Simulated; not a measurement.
# NaMoH4: one candidate of a structure search, part 3 of 4

The task: take a trial cell of NaMoH4 to zero force and stress.

DFT PBE, scalar-relativistic, plane waves, PAW. The steps go on from the part before.

## (5) Full relaxation

The end of the coarse run is made exact in the group found at a tolerance of 0.06 Å and reduced to its primitive cell.

input.yaml reads:

```yaml
crystal:
  lattice:
    - [0.0, 2.8677377562, 2.8677377562]
    - [2.8677377562, 0.0, 2.8677377562]
    - [2.8677377562, 2.8677377562, 0.0]
  atoms:
    - { symbol: Na, position: [0.5, 0.5, 0.5] }
    - { symbol: H, position: [0.113985172, 0.113985172, 0.6580444841] }
    - { symbol: H, position: [0.6580444841, 0.113985172, 0.113985172] }
    - { symbol: H, position: [0.113985172, 0.113985172, 0.113985172] }
    - { symbol: H, position: [0.113985172, 0.6580444841, 0.113985172] }
    - { symbol: Mo, position: [0.75, 0.75, 0.75], spin: 1.57 }
basis:
  ecutwfc: 420
kpoints:
  mp_grid: { grid: [12, 12, 12] }
hamiltonian:
  xc: pbe
scf:
  occupations: { method: gaussian, width: 0.1 }
output:
  forces: true
  stress: true
  eigenvalues: true
  populations: true
magnetization:
  spin_polarized: true
relax:
  adjacent_minimum: "off"
  f_tol: 0.01
  max_steps: 80
  cell: { stress_tol: 0.05 }
```

Run with:

```
dft run input.yaml --threads 1 --pin off --max-ram 2048MiB --backend cpu --events-out ev --progress --plain --runs-dir out
```

Log:

```text
Warning: RAYON_NUM_THREADS=1 ignored (pool sized by the plan → 1); use --threads N
Engine: dft, aarch64-unknown-linux-gnu
Pseudopotentials: kind: paw
Pseudopotential: Na, paw, valence charge 9, recommended cutoff 420 eV (normal), Na.paw
Pseudopotential: H, paw, valence charge 1, recommended cutoff 420 eV (normal), H.paw
Pseudopotential: Mo, paw, valence charge 14, recommended cutoff 420 eV (normal), Mo.paw
Functional definition: PBE
  parameter kappa = 0.804
  parameter beta = 0.06672455060314922
  exchange = pbe_x(kappa = kappa, mu = beta*pi^2/3)
  correlation = pbe_c(beta = beta)
Crystal: 6 atoms, lattice volume = 47.168 Å³
Basis set: ecut = 420 eV, 941 PW (Γ), exchange–correlation on 60×60×60 points (8 copies of the dense FFT grid, shifted against one another)
Bands: 21, of which v1, the nominal top of the filled ones, is band 14 counted from 1 (13 counted from 0)
Symmetry: 24 space group operations
Space group: F-43m (ITA 216), of the structure as read, at distance tolerance 3.6e-5 Å
Magnetic group: BNS 216.74 (UNI 1576), of the structure as read, at distance tolerance 3.6e-5 Å
k-points: 72 of 1728 (time reversal used)
Non-local potential: Na, projectors of the file, l = 0: 3, l = 1: 2, l = 2: 1
Non-local potential: H, projectors of the file, l = 0: 2, l = 1: 1
Non-local potential: Mo, projectors of the file, l = 0: 3, l = 1: 2, l = 2: 2, l = 3: 1
PAW form: soft (Blöchl's): semilocal exchange-correlation on the pseudo side does not see the compensation charge
PAW one-centre angular grid: Na, 110 points (default); XC on 64 Gauss nodes
PAW one-centre angular grid: H, 110 points (default); XC on 64 Gauss nodes
PAW one-centre angular grid: Mo, 590 points (default); XC on 64 Gauss nodes
Initial density: superposition of atomic densities (chi_scale 0.1, normalization cell, long waves kept (reshape's long-wave potential 0.00 eV rms))
Starting moments: Σ|m| = 1.57 μB on 1 of 6 sites
Initial wavefunctions: pseudopotential atomic-orbital guess
Functional: x = pbe(κ = 0.804, μ = 0.2195149727645171), c = pbe(β = 0.06672455060314922)
SCF iter   1: F=—  HF=-6500.800302 eV  |F-HF|=—  |Δ(HF+E_count)|=         —  Δρ=5.15e-2 (↑5.15e-2 ↓4.76e-2)  dr2=8.00e0  dr2_m=2.07e-2  M=1.201 μB ∫|m|=1.399 μB  β_m=0.30  ethr=3.10e-3  ⟨swp⟩=5.1  Hψ=13394  notcnv=0
Mixer restart at iter 1: flushing history
preconditioner: auto → Kerker (q_TF=auto, 2.486 Å⁻¹)  [metal: Δε(μ)=0.017 eV  Ē_g=8.458 eV  σ=0.100 eV  W_gap=0.09  n_scr=14 (ndim 8)  ℏωp=17.9 eV  f_vac=0.000  D(μ)=2.51/eV (n_scr^D=26)]
spin=Collinear: Kerker preconditioning applied to the charge; magnetization (m = ρ↑ − ρ↓) channel mixes plain (no charge-response kernel on spin).
SCF iter   2: F=—  HF=-6499.746489 eV  |F-HF|=—  |Δ(HF+E_count)|=    1.05e0  Δρ=3.21e-2 (↑3.21e-2 ↓3.19e-2)  dr2=3.54e0  dr2_m=8.71e-3  M=1.186 μB ∫|m|=1.416 μB  β_m=0.57  ethr=3.10e-3  ⟨swp⟩=2.2  Hψ=5402  notcnv=0  defer=299
SCF iter   3: F=—  HF=-6498.717089 eV  |F-HF|=—  |Δ(HF+E_count)|=    1.03e0  Δρ=8.93e-3 (↑8.93e-3 ↓6.29e-3)  dr2=7.01e-2  dr2_m=1.81e-3  M=1.144 μB ∫|m|=1.473 μB  β_m=0.79  ethr=3.10e-3  ⟨swp⟩=2.7  Hψ=6194  notcnv=0  defer=303
SCF iter   4: F=—  HF=-6498.897261 eV  |F-HF|=—  |Δ(HF+E_count)|=         —  Δρ=3.51e-3 (↑3.51e-3 ↓1.89e-3)  dr2=3.40e-3  dr2_m=2.36e-3  M=1.200 μB ∫|m|=1.571 μB  β_m=0.79  ethr=2.60e-4  ⟨swp⟩=2.1  Hψ=6623  notcnv=0  defer=305
Mixer restart at iter 4: flushing history
SCF iter   5: F=—  HF=-6498.906623 eV  |F-HF|=—  |Δ(HF+E_count)|=   9.36e-3  Δρ=2.56e-3 (↑2.56e-3 ↓1.16e-3)  dr2=2.17e-3  dr2_m=1.35e-3  M=1.236 μB ∫|m|=1.632 μB  β_m=0.89  ethr=1.26e-5  ⟨swp⟩=2.4  Hψ=4697  notcnv=0  defer=305
SCF iter   6: F=—  HF=-6498.907448 eV  |F-HF|=—  |Δ(HF+E_count)|=   8.25e-4  Δρ=1.16e-3 (↑7.54e-4 ↓1.16e-3)  dr2=3.32e-4  dr2_m=3.04e-4  M=1.289 μB ∫|m|=1.714 μB  β_m=0.90  ethr=8.04e-6  ⟨swp⟩=2.0  Hψ=4501  notcnv=0  defer=305
SCF iter   7: F=—  HF=-6498.907785 eV  |F-HF|=—  |Δ(HF+E_count)|=   3.37e-4  Δρ=8.48e-4 (↑4.32e-4 ↓8.48e-4)  dr2=2.65e-4  dr2_m=1.49e-4  M=1.317 μB ∫|m|=1.753 μB  β_m=0.95  ethr=1.23e-6  ⟨swp⟩=2.0  Hψ=4800  notcnv=0  defer=305
SCF iter   8: F=—  HF=-6498.907965 eV  |F-HF|=—  |Δ(HF+E_count)|=   1.80e-4  Δρ=5.02e-4 (↑5.02e-4 ↓4.79e-4)  dr2=1.43e-5  dr2_m=9.66e-5  M=1.340 μB ∫|m|=1.782 μB  β_m=0.75  ethr=9.80e-7  ⟨swp⟩=2.0  Hψ=4279  notcnv=0  defer=305
SCF iter   9: F=—  HF=-6498.908021 eV  |F-HF|=—  |Δ(HF+E_count)|=   5.64e-5  Δρ=1.79e-4 (↑1.14e-4 ↓1.79e-4)  dr2=1.80e-5  dr2_m=6.75e-6  M=1.375 μB ∫|m|=1.829 μB  β_m=0.99  ethr=5.29e-8  ⟨swp⟩=2.1  Hψ=5053  notcnv=0  defer=305
SCF iter  10: F=—  HF=-6498.908032 eV  |F-HF|=—  |Δ(HF+E_count)|=   1.07e-5  Δρ=5.30e-5 (↑5.30e-5 ↓3.02e-5)  dr2=3.17e-6  dr2_m=2.88e-7  M=1.390 μB ∫|m|=1.849 μB  β_m=0.99  ethr=5.29e-8  ⟨swp⟩=2.5  Hψ=5045  notcnv=0  defer=305
SCF iter  11: F=—  HF=-6498.908032 eV  |F-HF|=—  |Δ(HF+E_count)|=   4.44e-7  Δρ=4.64e-6 (↑4.35e-6 ↓4.64e-6)  dr2=6.38e-8  dr2_m=6.15e-10  M=1.392 μB ∫|m|=1.851 μB  β_m=1.00  ethr=1.18e-8  ⟨swp⟩=2.1  Hψ=4292  notcnv=0  defer=305
SCF iter  12: F=-6498.908032 eV  HF=-6498.908032 eV  |F-HF|=3.19e-10  |Δ(HF+E_count)|=   7.23e-9  Δρ=1.06e-6 (↑1.06e-6 ↓1.01e-6)  dr2=2.29e-9  dr2_m=9.26e-11  M=1.393 μB ∫|m|=1.851 μB  ethr=2.36e-10  ⟨swp⟩=7.8  Hψ=12568  notcnv=0
SCF 1 converged in 12 iterations: F = -6498.908032 eV  dr2 = 2.29e-9
relax step   1: F+E_penalty+E_count = -6498.90803200 eV  Δ(F+E_penalty+E_count) = +0.000e0 eV  max|allowed force component| = 3.602e-3 eV/Å  Δτ_max = 0.0000 Å  P = +2.014 GPa  Ω = 47.168 Å³  (12 SCF iters, dr2 threshold 1.00e-7 eV, accepted)
[... 20 lines left out ...]
relax step   2: F+E_penalty+E_count = -6498.92605538 eV  Δ(F+E_penalty+E_count) = -1.802e-2 eV  max|allowed force component| = 2.329e-2 eV/Å  Δτ_max = 0.0000 Å  P = +2.518 GPa  Ω = 48.260 Å³  energy of the carried Pulay correction = -1.001e-3 eV  (12 SCF iters, dr2 threshold 6.00e-7 eV, accepted)
[... 15 lines left out ...]
relax step   3: F+E_penalty+E_count = -6498.90234654 eV  Δ(F+E_penalty+E_count) = +2.371e-2 eV  max|allowed force component| = 1.353e-2 eV/Å  Δτ_max = 0.0184 Å  P = -3.449 GPa  Ω = 53.638 Å³  energy of the carried Pulay correction = -5.615e-3 eV  (9 SCF iters, dr2 threshold 6.00e-7 eV, rejected (line search))
[... 16 lines left out ...]
relax step   4: F+E_penalty+E_count = -6498.94212528 eV  Δ(F+E_penalty+E_count) = -1.607e-2 eV  max|allowed force component| = 1.921e-3 eV/Å  Δτ_max = 0.0147 Å  P = -0.007 GPa  Ω = 50.370 Å³  energy of the carried Pulay correction = -2.871e-3 eV  (12 SCF iters, accepted)
[... 13 lines left out ...]
relax step   5: F+E_penalty+E_count = -6498.94550081 eV  Δ(F+E_penalty+E_count) = -3.376e-3 eV  max|allowed force component| = 1.542e-3 eV/Å  Δτ_max = 0.0000 Å  P = +0.041 GPa  Ω = 50.370 Å³  stress off target by 4.13e-2 GPa  SCF on the basis re-selected at this cell (its energy is not comparable with the rows above)  (9 SCF iters)
basis re-selected at this cell: Δ(F+E_penalty+E_count) = -3.376e-3 eV, ΔP = +0.048 GPa vs the last step (what re-selecting the basis moved, of the pressure what is left beyond the Pulay correction that the steps carried, after the strain that the cell walked since its last selection, with what the two solves' SCF thresholds leave and, on support functions, any second-order correction that the steps lacked; it is no measure of the basis error at this ecutwfc). This SCF's stress stands 4.13e-2 GPa from its target on what of the cell is left free (relax.cell.stress_tol is 5.00e-2 GPa) and its largest allowed force component is 1.54e-3 eV/Å (relax.f_tol is 1.00e-2 eV/Å): within both
SCF converged after 9 iterations
Magnetization: 2.4035 μB (14.7017 up, 12.2983 down)
Absolute magnetization: 3.0234 μB (∫|ρ↑−ρ↓|, with the PAW one-centre terms)
Spin contamination: 0.1145 ħ² per cell (⟨S²⟩ above its minimum at these occupations)
Per-site moments (μB) at R_I (Å): [(0.05891829226605099, 1.0102765174002328), (-0.06857935095327201, 0.7897095814286093), (-0.06857935095327203, 0.7897095814286093), (-0.068579350953272, 0.7897095814286093), (-0.06857935095327178, 0.7897095814286093), (1.8723795770739724, 0.9963717334409588)]
Free energy (F): -6498.945501 eV
Harris-Foulkes:  -6498.945501 eV  (|F-HF|=1.82e-12)
Internal energy: -6498.935099 eV  (E = F + TS)
E sigma→0 (E₀):  -6498.940300 eV
Entropy (-TS):   -0.010402 eV (-1.734 meV/atom)
Fermi energy:    8.682273 eV
--- Per-component energies (eV) ---
  E_band       = -382.674441
  E_kinetic    = 610.768620
  E_local      = -2505.322211  (includes V_loc(G=0)·N_el)
  E_nonlocal   = 268.440976
  E_hartree    = 875.674337
  E_xc         = -254.970657
  E_vxc        = -321.155460  (∫ρ·V_xc dr)
  E_paw        = -3467.276653  (= ΣΔE_a)
  E_vpaw       = -186.751383  (= ΣTr[D̂ρ^β])
  E_aug_tail   = -0.003739  (compensation charges beyond the density's cutoff)
  E_ewald      = -2026.245771
  E_smearing   = -0.010402  (= −TS)
  E_closure    = -0.000000  (closes the sum)
  Σ components = -6498.945501   (vs F -6498.945501, Δ=0.00e0)
--- Forces (eV/Å), atoms counted from 1 ---
  atom   1  Na    -0.00000000    -0.00000000     0.00000000
  atom   2  H      0.00154151     0.00154151    -0.00154151
  atom   3  H     -0.00154151     0.00154151     0.00154151
  atom   4  H     -0.00154151    -0.00154151    -0.00154151
  atom   5  H      0.00154151    -0.00154151     0.00154151
  atom   6  Mo     0.00000000     0.00000000    -0.00000000
  max |Σ_I F_I| component: 6.04e-17 eV/Å
--- Stress (GPa, compression-positive) ---
        0.041346       0.000000      -0.000000
        0.000000       0.041346       0.000000
       -0.000000       0.000000       0.041346
  P = ⅓ Tr σ = 0.0413 GPa (0.413 kbar)
--- Band table (eV; the first three rows and the last of 144) ---
  k-point 0 ↑: bands = ["-53.1148", "-43.4869", "-27.3021", "-27.3021", "-27.3021", "-15.4580", "-15.4580", "-15.4580", "-0.3687", "6.0432", "6.0432", "6.0432", "7.2964", "7.2964", "10.5394", "10.5394", "10.5394", "14.5048", "16.5019", "16.5019", "16.5019"]
  k-point 1 ↑: bands = ["-53.1147", "-43.4871", "-27.3033", "-27.3025", "-27.3025", "-15.4587", "-15.4576", "-15.4576", "-0.2783", "5.9506", "6.0416", "6.0416", "7.2655", "7.2655", "10.3087", "10.6441", "10.6441", "14.3374", "16.3787", "16.4166", "16.4166"]
  k-point 2 ↑: bands = ["-53.1144", "-43.4876", "-27.3066", "-27.3034", "-27.3034", "-15.4605", "-15.4567", "-15.4567", "-0.0141", "5.6797", "6.0141", "6.0141", "7.2349", "7.2349", "9.7587", "10.8870", "10.8870", "13.8475", "16.1831", "16.1831", "16.7507"]
  k-point 71 ↓: bands = ["-51.5850", "-43.4528", "-25.6230", "-25.6150", "-25.6075", "-15.4221", "-15.4090", "-15.4017", "2.4591", "3.4442", "6.1629", "6.9812", "8.7350", "9.7981", "9.8846", "10.2615", "11.0089", "14.4654", "15.7147", "17.3822", "17.5224"]
--- Relaxed structure (4 steps of the walk, 3 accepted, 1 SCFs on fresh bases) ---
  F+E_penalty+E_count = -6498.94550081 eV   max|allowed force component| = 1.542e-3 eV/Å   (the final SCF, on the basis selected at the relaxed cell)
  cell:  # Å, volume = 50.3697 Å³
    - [-5.095372032895588e-35, 2.9312071676681692, 2.9312071676681692]
    - [2.9312071676681692, 7.643058049343385e-35, 2.9312071676681692]
    - [2.9312071676681692, 2.9312071676681692, -5.732293537007538e-34]
  atoms:
    - { symbol: Na, position: [0.5, 0.5, 0.5] }
    - { symbol: H, position: [0.11545744730073408, 0.11545744730073408, 0.6536276580977978] }
    - { symbol: H, position: [0.6536276580977978, 0.1154574473007341, 0.1154574473007341] }
    - { symbol: H, position: [0.11545744730073408, 0.11545744730073408, 0.11545744730073408] }
    - { symbol: H, position: [0.1154574473007341, 0.6536276580977978, 0.1154574473007341] }
    - { symbol: Mo, position: [0.7499999999999999, 0.7499999999999999, 0.7499999999999999] }
--- Löwdin populations: 6 sites ---
  site symbol       q [e]    m [muB]
     0     Na      8.4456     0.0241
     1      H      1.1437    -0.1023
     2      H      1.1437    -0.1023
     3      H      1.1437    -0.1023
     4      H      1.1437    -0.1023
     5     Mo     13.8856     2.7813
  spilling = 0.003484 (of n_electrons = 27.000000)
```

Run time: 94 s. Hardware: 1 thread of Arm Neoverse V2, shared host; peak memory 0.51 GiB.

Relaxation path:

```
step  energy from step 1 (eV/cell)  largest force component (eV/Å)  pressure (GPa)  volume (Å³)
   1                        0.0000                          0.0036            2.01        47.17
   2                       -0.0180                          0.0233            2.52        48.26
   3                        0.0057                          0.0135           -3.45        53.64
   4                       -0.0341                          0.0019           -0.01        50.37
   5                       -0.0375                          0.0015            0.04        50.37
```

Step 1 is the start. Step 5 repeats the geometry before it on a plane-wave basis chosen anew for that cell, so its energy need not be comparable with the rows above. Step 3 was tried and not accepted.

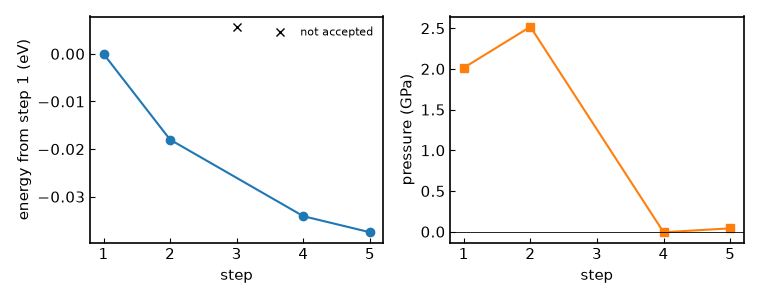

Energy and pressure along the relaxation.

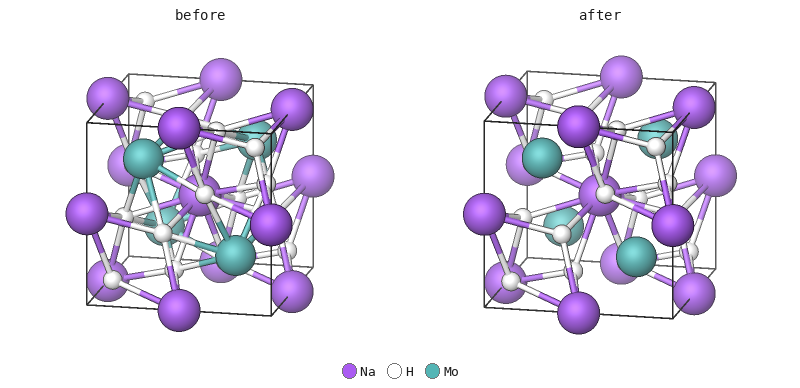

Before and after, at one scale.

Lengths and angles in the start's conventional setting:

|  | before | after | change |
| --- | --- | --- | --- |
| a (Å) | 5.735 | 5.862 | +2.2 % |
| b (Å) | 5.735 | 5.862 | +2.2 % |
| c (Å) | 5.735 | 5.862 | +2.2 % |
| volume (Å³/atom) | 7.86 | 8.39 | +6.8 % |
| shortest distance (Å) | 1.849 | 1.914 | +3.5 % |
| space group (0.01 Å) | F-43m | F-43m | same |

The run keeps the 24 symmetry operations of the start, so it could not have lowered the symmetry.

By site:

```csv
atom,moment in the atom's sphere (μB),Löwdin electrons
Na1,0.06,8.45
H2,-0.07,1.14
H3,-0.07,1.14
H4,-0.07,1.14
H5,-0.07,1.14
Mo6,1.87,13.89
```

## (6) Relaxation repeated from the relaxed cell

input.yaml reads:

```yaml
crystal:
  lattice:
    - [0.0, 2.9312071677, 2.9312071677]
    - [2.9312071677, 0.0, 2.9312071677]
    - [2.9312071677, 2.9312071677, 0.0]
  atoms:
    - { symbol: Na, position: [0.5, 0.5, 0.5] }
    - { symbol: H, position: [0.1154574473, 0.1154574473, 0.6536276581] }
    - { symbol: H, position: [0.6536276581, 0.1154574473, 0.1154574473] }
    - { symbol: H, position: [0.1154574473, 0.1154574473, 0.1154574473] }
    - { symbol: H, position: [0.1154574473, 0.6536276581, 0.1154574473] }
    - { symbol: Mo, position: [0.75, 0.75, 0.75], spin: 2.06 }
basis:
  ecutwfc: 420
kpoints:
  mp_grid: { grid: [12, 12, 12] }
hamiltonian:
  xc: pbe
scf:
  occupations: { method: gaussian, width: 0.1 }
output:
  forces: true
  stress: true
  eigenvalues: true
  populations: true
magnetization:
  spin_polarized: true
relax:
  adjacent_minimum: "off"
  f_tol: 0.01
  max_steps: 80
  cell: { stress_tol: 0.05 }
```

Run with:

```
dft run input.yaml --threads 1 --pin off --max-ram 2048MiB --backend cpu --events-out ev --progress --plain --runs-dir out
```

Log (excerpt; [...] marks lines left out):

```text
Warning: RAYON_NUM_THREADS=1 ignored (pool sized by the plan → 1); use --threads N
[...]
Pseudopotentials: kind: paw
Pseudopotential: Na, paw, valence charge 9, recommended cutoff 420 eV (normal), Na.paw
Pseudopotential: H, paw, valence charge 1, recommended cutoff 420 eV (normal), H.paw
Pseudopotential: Mo, paw, valence charge 14, recommended cutoff 420 eV (normal), Mo.paw
Functional definition: PBE
[...]
Crystal: 6 atoms, lattice volume = 50.370 Å³
[...]
    - { symbol: H, position: [0.11545744730000002, 0.11545744730000002, 0.11545744730000002] }
    - { symbol: H, position: [0.11545744730000002, 0.6536276581, 0.11545744730000002] }
    - { symbol: Mo, position: [0.75, 0.75, 0.75] }
--- Löwdin populations: 6 sites ---
  site symbol       q [e]    m [muB]
     0     Na      8.4456     0.0241
     1      H      1.1437    -0.1023
     2      H      1.1437    -0.1023
     3      H      1.1437    -0.1023
     4      H      1.1437    -0.1023
     5     Mo     13.8856     2.7813
  spilling = 0.003484 (of n_electrons = 27.000000)
```

Run time: 34 s. Hardware: 1 thread of Arm Neoverse V2, shared host; peak memory 0.51 GiB.

Relaxation path:

```
step  energy from step 1 (eV/cell)  largest force component (eV/Å)  pressure (GPa)  volume (Å³)
   1                        0.0000                          0.0015            0.04        50.37
   2                        0.0000                          0.0015            0.04        50.37
```

Step 1 is the start. Step 2 repeats the geometry before it on a plane-wave basis chosen anew for that cell, so its energy need not be comparable with the rows above.

Lengths and angles in the start's conventional setting:

|  | before | after | change |
| --- | --- | --- | --- |
| a (Å) | 5.862 | 5.862 | 0.0 % |
| b (Å) | 5.862 | 5.862 | 0.0 % |
| c (Å) | 5.862 | 5.862 | 0.0 % |
| volume (Å³/atom) | 8.39 | 8.39 | 0.0 % |
| shortest distance (Å) | 1.914 | 1.914 | 0.0 % |
| space group (0.01 Å) | F-43m | F-43m | same |

The run keeps the 24 symmetry operations of the start, so it could not have lowered the symmetry.

Per atom:

```csv
atom,moment in the atom's sphere (μB),Löwdin electrons
Na1,0.06,8.45
H2,-0.07,1.14
H3,-0.07,1.14
H4,-0.07,1.14
H5,-0.07,1.14
Mo6,1.87,13.89
```

(Continued in part 4 of 4.)
